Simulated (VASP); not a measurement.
# ZrS2: quasiparticle gap under strain, part 2 of 5

How does the quasiparticle gap of ZrS2 follow strain, and does the starting functional get the slope right? The cell is of the CdI2 type, one of the forms listed for this formula. The start is a cell from a database of measured crystal structures.

VASP 6.6.1, plane waves and PAW; the level of theory is named at each step.

So far. Step 2 (Relaxation): At PBE, with these data sets, the largest force is down to 5.5e-4 eV/Å.

**3. Ground state**

This step: PBE; plane waves and PAW (Zr_sv_GW, S_GW) (VASP 6.6.1).

The orbitals come from a self-consistent PBE run with a tight EDIFF and a narrow smearing. KPOINTS_OPT adds the bands along a path, which shows whether the mesh holds the band edges.

File INCAR:

```
SYSTEM = ZrS2
PREC = Accurate
ENCUT = 370
EDIFF = 1E-08
NELM = 100
ISMEAR = 0
SIGMA = 0.01
LREAL = .FALSE.
ALGO = Normal
GGA = PE
NBANDS = 18
LASPH = .TRUE.
LORBIT = 11
LWAVE = .TRUE.
LCHARG = .FALSE.
KPAR = 8
```

File POSCAR:

```
ZrS2
1.0
    3.6299990406      0.0000000000      0.0000000000
   -1.8149995203      3.1436713848      0.0000000000
    0.0000000000      0.0000000000      5.8500000000
Zr S
1 2
Direct
    0.0000000000      0.0000000000      0.0000000000
    0.6666666667      0.3333333333      0.7494213468
    0.3333333333      0.6666666667      0.2505786532
```

File KPOINTS:

```
Automatic mesh
0
Gamma
6 6 4
0 0 0
```

File KPOINTS_OPT:

```
Line mode
12
Line-mode
Reciprocal
  0.00000000   0.00000000   0.00000000 GAMMA
  0.50000000   0.00000000   0.00000000 M

  0.50000000   0.00000000   0.00000000 M
  0.33333333   0.33333333   0.00000000 K

  0.33333333   0.33333333   0.00000000 K
  0.00000000   0.00000000   0.00000000 GAMMA

  0.00000000   0.00000000   0.00000000 GAMMA
  0.00000000   0.00000000   0.50000000 A

  0.00000000   0.00000000   0.50000000 A
  0.50000000   0.00000000   0.50000000 L

  0.50000000   0.00000000   0.50000000 L
  0.33333333   0.33333333   0.50000000 H

  0.33333333   0.33333333   0.50000000 H
  0.00000000   0.00000000   0.50000000 A

  0.50000000   0.00000000   0.50000000 L
  0.50000000   0.00000000   0.00000000 M

  0.33333333   0.33333333   0.00000000 K
  0.33333333   0.33333333   0.50000000 H
```

Potentials, in the order of the species: Zr_sv_GW and S_GW (PBE family, release 64).

On the command line:

```sh
mpirun -np 8 vasp_std
```

Log:

```text
[banner, memory and clock lines left out]
running    8 mpi-ranks, on    1 nodes
 distrk:  each k-point on    1 cores,    8 groups
 distr:  one band on    1 cores,    1 groups

 POSCAR found type information on POSCAR ZrS
 POSCAR found :  2 types and       3 ions
 [... a notice as in an earlier step ...]

 LDA part: xc-table for (Slater+PW92), standard interpolation
 POSCAR, INCAR and KPOINTS ok, starting setup
 FFT: planning ... GRIDC
 FFT: planning ... GRID_SOFT
 FFT: planning ... GRID
 WAVECAR not read
 entering main loop
       N       E                     dE             d eps       ncg     rms          rms(c)
DAV:   1     0.137362268944E+03    0.13736E+03   -0.98323E+03   864   0.950E+02
DAV:   2    -0.152966683427E+02   -0.15266E+03   -0.14975E+03  1354   0.278E+02
DAV:   3    -0.262248426870E+02   -0.10928E+02   -0.10900E+02  1144   0.734E+01
DAV:   4    -0.265589409059E+02   -0.33410E+00   -0.33395E+00  1468   0.147E+01
DAV:   5    -0.265622016360E+02   -0.32607E-02   -0.32605E-02  1202   0.122E+00    0.748E+00
DAV:   6    -0.232131737815E+02    0.33490E+01   -0.10248E+01  1146   0.170E+01    0.280E+00
DAV:   7    -0.231242648717E+02    0.88909E-01   -0.97880E-01  1106   0.603E+00    0.161E+00
DAV:   8    -0.231121547806E+02    0.12110E-01   -0.12817E-01  1272   0.226E+00    0.553E-01
DAV:   9    -0.231143446980E+02   -0.21899E-02   -0.22305E-02  1180   0.972E-01    0.172E-01
DAV:  10    -0.231141215183E+02    0.22318E-03   -0.51691E-03  1330   0.431E-01    0.655E-02
DAV:  11    -0.231140703609E+02    0.51157E-04   -0.88247E-04  1212   0.185E-01    0.201E-02
DAV:  12    -0.231140683218E+02    0.20391E-05   -0.10576E-04  1100   0.645E-02    0.616E-03
DAV:  13    -0.231140706549E+02   -0.23331E-05   -0.11001E-05  1304   0.214E-02    0.384E-03
DAV:  14    -0.231140701013E+02    0.55358E-06   -0.40757E-06  1184   0.116E-02    0.537E-04
DAV:  15    -0.231140701744E+02   -0.73072E-07   -0.28078E-07  1194   0.389E-03    0.184E-04
DAV:  16    -0.231140701897E+02   -0.15278E-07   -0.20516E-08  1080   0.104E-03    0.780E-05
DAV:  17    -0.231140701892E+02    0.47703E-09   -0.21665E-09   594   0.338E-04
   1 F= -.23114070E+02 E0= -.23114070E+02  d E =-.105883-165
 Start KPOINTS_OPT (optional k-point list driver)
k-point batch [1-24\108]
       N       E                     dE             ncg
DAV:   1    -0.137966654279E+04   -0.13702E+05      864
DAV:   2    -0.499090186384E+04   -0.36112E+04     1292
DAV:   3    -0.524582465654E+04   -0.25492E+03     1182
DAV:   4    -0.525425476482E+04   -0.84301E+01     1414
DAV:   5    -0.525433587411E+04   -0.81109E-01     1252
DAV:   6    -0.525433873092E+04   -0.28568E-02     1414
DAV:   7    -0.525433875709E+04   -0.26164E-04     1252
DAV:   8    -0.525433875800E+04   -0.91576E-06     1390
DAV:   9    -0.525433875801E+04   -0.88585E-08     1108
[...]
k-point batch [97-108\108]
       N       E                     dE             ncg
DAV:   1     0.795668322632E+04   -0.10121E+05      432
DAV:   2     0.623000765542E+04   -0.17267E+04      630
DAV:   3     0.611172899935E+04   -0.11828E+03      600
DAV:   4     0.610759798968E+04   -0.41310E+01      662
DAV:   5     0.610755248847E+04   -0.45501E-01      612
DAV:   6     0.610755090117E+04   -0.15873E-02      688
DAV:   7     0.610755088934E+04   -0.11836E-04      600
DAV:   8     0.610755088897E+04   -0.37015E-06      688
DAV:   9     0.610755088896E+04   -0.32805E-08      506
 writing wavefunctions
```

The job ended after 16 s (8 MPI ranks of Intel Xeon Platinum 8488C (Sapphire Rapids), shared host; peak memory 1.6 GiB).

Parts of OUTCAR (step 3):

```text
The static configuration has the point symmetry D_3d.

 Found     24 irreducible k-points:

   k-points           NKPTS =     24   k-points in BZ     NKDIM =     24   number of bands    NBANDS=     18

   ENCUT  =  370.0 eV  27.19 Ry    5.21 a.u.   5.69  5.69  9.18*2*pi/ulx,y,z

   NELECT =      24.0000    total number of electrons

 E-fermi :   5.0747

 k-point     1 :       0.0000    0.0000    0.0000
  band No.  band energies     occupation
    ...
      8       2.0768      2.00000
      9       2.0768      2.00000
     10       4.7790      2.00000
     11       4.7790      2.00000
     12       4.8818      2.00000
     13       6.4255      0.00000
     14       6.4255      0.00000
     15       7.0970      0.00000
     16       9.6952      0.00000
     17       9.6952      0.00000
    ...

 k-point     2 :       0.1667    0.0000    0.0000
  band No.  band energies     occupation
    ...
      8       1.8375      2.00000
      9       2.2323      2.00000
     10       3.2863      2.00000
     11       4.1610      2.00000
     12       4.7641      2.00000
     13       6.4181      0.00000
     14       7.1434      0.00000
     15       7.4375      0.00000
     16       9.4498      0.00000
     17       9.7181      0.00000
    ...

  Total        1.2152355      1.2152355      0.7966077     -0.0000000      0.0000000     -0.0000000
  in kB       29.1656396     29.1656396     19.1185777     -0.0000000      0.0000000     -0.0000000
  external PRESSURE =      25.8166190 kB  Pullay stress =       0.0000000 kB

  energy-cutoff  :      370.00
  volume of cell :       66.76
      direct lattice vectors                 reciprocal lattice vectors
     3.629999041  0.000000000  0.000000000     0.275482166  0.159049703  0.000000000
    -1.814999520  3.143671385  0.000000000     0.000000000  0.318099406  0.000000000
     0.000000000  0.000000000  5.850000000     0.000000000  0.000000000  0.170940171

 POSITION                                       TOTAL-FORCE (eV/Angst)
 -----------------------------------------------------------------------------------
      0.00000      0.00000      0.00000         0.000000      0.000000      0.000000
      1.81500      1.04789      4.38411         0.000000     -0.000000      0.006840
     -0.00000      2.09578      1.46589        -0.000000      0.000000     -0.006840
 -----------------------------------------------------------------------------------
    total drift:                               -0.000000      0.000000      0.000000

  FREE ENERGIE OF THE ION-ELECTRON SYSTEM (eV)
  ---------------------------------------------------
  free  energy   TOTEN  =       -23.1140701892 eV

  energy  without entropy=      -23.1140701892  energy(sigma->0) =      -23.11407019

 total charge
# of ion       s       p       d       f       tot
--------------------------------------------------
    1        2.415   5.779   0.991   0.018   9.204
    2        1.333   2.379   0.029   0.000   3.742
    3        1.333   2.379   0.029   0.000   3.742
--------------------------------------------------
tot          5.080  10.538   1.050   0.018  16.687

[... 3 parts as in an earlier step ...]

[... 7 further parts left out ...]
```

This step gave:

* free energy (TOTEN): -23.11 eV
* Fermi energy: 5.075 eV
* pressure: 2.582 GPa
* least gap on mesh and path: 0.7685 eV
* least direct gap on mesh and path: 1.544 eV

The highest empty bands on the path are converged less tightly, to about 0.1 eV. Electronic bands along the path, in eV, zero at the valence-band top; v1 is the highest filled band, c1 the lowest empty one:

| point | v4 | v3 | v2 | v1 | c1 | c2 | c3 | c4 |
| --- | --- | --- | --- | --- | --- | --- | --- | --- |
| Γ | -2.81 | -0.11 | -0.11 | -0.01 | 1.54 | 1.54 | 2.21 | 4.81 |
| M | -2.61 | -2.53 | -1.97 | -1.27 | 0.98 | 3.33 | 3.68 | 5.72 |
| K | -3.49 | -2.18 | -2.18 | -1.51 | 2.25 | 3.18 | 3.18 | 4.97 |
| Γ | -2.81 | -0.11 | -0.11 | -0.01 | 1.54 | 1.54 | 2.21 | 4.81 |
| A | -2.77 | -1.96 | -0.27 | -0.27 | 1.50 | 1.50 | 2.64 | 5.24 |
| L | -2.70 | -2.43 | -0.96 | -0.82 | 0.77 | 3.32 | 3.67 | 5.16 |
| H | -3.13 | -2.14 | -1.90 | -1.90 | 2.36 | 2.80 | 2.80 | 5.65 |
| A | -2.77 | -1.96 | -0.27 | -0.27 | 1.50 | 1.50 | 2.64 | 5.24 |
| jump to L | -2.70 | -2.43 | -0.96 | -0.82 | 0.77 | 3.32 | 3.67 | 5.16 |
| M | -2.61 | -2.53 | -1.97 | -1.27 | 0.98 | 3.33 | 3.68 | 5.72 |
| jump to K | -3.49 | -2.18 | -2.18 | -1.51 | 2.25 | 3.18 | 3.18 | 4.97 |
| H | -3.13 | -2.14 | -1.90 | -1.90 | 2.36 | 2.80 | 2.80 | 5.65 |

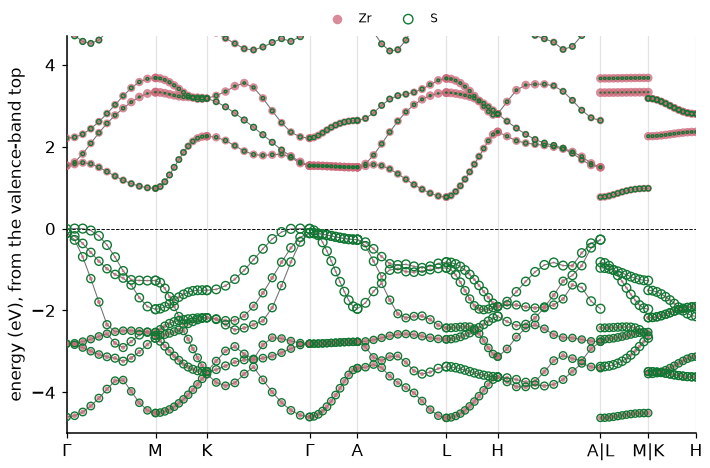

Electronic bands along the path; dots are coloured as in the legend, and their area grows with the weight.

The cell has a gap of 0.769 eV on mesh and path and a pressure of +2.6 GPa, which holds the misfit of the given cell and coordinates with this functional, and any error of cutoff, mesh and data sets. Spin-orbit coupling is left out, which can shift or reorder these edges.

**4. Empty bands**

ALGO = Exact makes the empty bands from the converged ground state in one step. LOPTICS writes the k-derivatives of the orbitals (WAVEDER), which give the long-wavelength limit of the screening.

File INCAR:

```
SYSTEM = ZrS2
PREC = Accurate
ENCUT = 370
ISMEAR = 0
SIGMA = 0.01
LREAL = .FALSE.
GGA = PE
NBANDS = 280
LASPH = .TRUE.
ALGO = Exact
NELM = 1
LWAVE = .TRUE.
LCHARG = .FALSE.
LOPTICS = .TRUE.
NEDOS = 1000
CSHIFT = 0.1
```

POSCAR is that of step 3.

KPOINTS is that of step 3.

On the command line:

```sh
mpirun -np 8 vasp_std
```

Log:

```text
[banner, memory and clock lines left out]
running    8 mpi-ranks, on    1 nodes
 distrk:  each k-point on    8 cores,    1 groups
 distr:  one band on    1 cores,    8 groups

 POSCAR found type information on POSCAR ZrS
 POSCAR found :  2 types and       3 ions
 [... a notice as in an earlier step ...]

 LDA part: xc-table for (Slater+PW92), standard interpolation
 found WAVECAR, reading the header
  number of bands has changed, file:    18 present:   280
  trying to continue reading WAVECAR, but it might fail
 POSCAR, INCAR and KPOINTS ok, starting setup
 FFT: planning ... GRIDC
 FFT: planning ... GRID_SOFT
 FFT: planning ... GRID
 reading WAVECAR
 random initialization beyond band           18
 the WAVECAR file was read successfully
 initial charge from wavefunction
 entering main loop
       N       E                     dE             d eps       ncg     rms          rms(c)
DIA:   1    -0.231140701859E+02   -0.23114E+02    0.00000E+00     0   0.000E+00
   1 F= -.23114070E+02 E0= -.23114070E+02  d E =-.123214E-52
 writing wavefunctions
 optical routines
 imaginary and real dielectric function
 recalculating local potential from charge density
 direction            1
 direction            2
 direction            3
```

The job ended after 17 s (8 MPI ranks; peak memory 1.8 GiB; 2 min of CPU time).

OUTCAR, selected parts (step 4):

```text
The static configuration has the point symmetry D_3d.

 Found     24 irreducible k-points:

   k-points           NKPTS =     24   k-points in BZ     NKDIM =     24   number of bands    NBANDS=    280

   NELECT =      24.0000    total number of electrons

 E-fermi :   4.9875

 k-point     1 :       0.0000    0.0000    0.0000
  band No.  band energies     occupation
    ...
      8       2.0768      2.00000
      9       2.0768      2.00000
     10       4.7790      2.00000
     11       4.7790      2.00000
     12       4.8818      2.00000
     13       6.4256      0.00000
     14       6.4256      0.00000
     15       7.0971      0.00000
     16       9.6952      0.00000
     17       9.6952      0.00000
    ...

 k-point     2 :       0.1667    0.0000    0.0000
  band No.  band energies     occupation
    ...
      8       1.8375      2.00000
      9       2.2323      2.00000
     10       3.2863      2.00000
     11       4.1610      2.00000
     12       4.7640      2.00000
     13       6.4182      0.00000
     14       7.1434      0.00000
     15       7.4376      0.00000
     16       9.4499      0.00000
     17       9.7181      0.00000
    ...

  Total        1.2152711      1.2152711      0.7957878      0.0000000      0.0000000     -0.0000000
  in kB       29.1664955     29.1664955     19.0988983      0.0000000      0.0000000     -0.0000000
  external PRESSURE =      25.8106298 kB  Pullay stress =       0.0000000 kB

 POSITION                                       TOTAL-FORCE (eV/Angst)
 -----------------------------------------------------------------------------------
      0.00000      0.00000      0.00000        -0.000000      0.000000      0.000000
      1.81500      1.04789      4.38411        -0.000000      0.000000      0.006771
     -0.00000      2.09578      1.46589         0.000000     -0.000000     -0.006771
 -----------------------------------------------------------------------------------
    total drift:                               -0.000000      0.000000      0.000000

  FREE ENERGIE OF THE ION-ELECTRON SYSTEM (eV)
  ---------------------------------------------------
  free  energy   TOTEN  =       -23.1140701859 eV

  energy  without entropy=      -23.1140701859  energy(sigma->0) =      -23.11407019

 plasma frequency squared (from intraband transitions) (eV^2)
  --------------------------------------------------------------------------------------
       0.000       0.000       0.000
       0.000       0.000       0.000
       0.000       0.000       0.000

[... 7 parts as in an earlier step ...]

[... 5 further parts left out ...]
```

WAVECAR now holds 280 bands for 24 electrons. Its independent-particle dielectric tensor has xx, yy, zz = 14.8, 14.8, 9.1 on this mesh, which isn't tested for convergence in mesh or bands and lacks local fields.

[end of part 2 of 5]

[Lines on the potential files, build, host, timing and source positions are cut from VASP's logs without a mark.]

[Logs are printed without paths, hosts, clocks, repeated set-up lines and the standing remarks that a program may print on its own settings, such as how far it seeks lower states.]

[Hosts, paths, dates, database ids (printed as entryN), source tags and the programs' standing remarks are cut or masked in the printed files.]

[Pressures printed for these runs are not shown converged in the cutoff: they can be off by several GPa and have the wrong sign.]

[In band tables of VASP the shares of atoms and orbitals are scaled to a sum of 1 inside the atoms' spheres.]
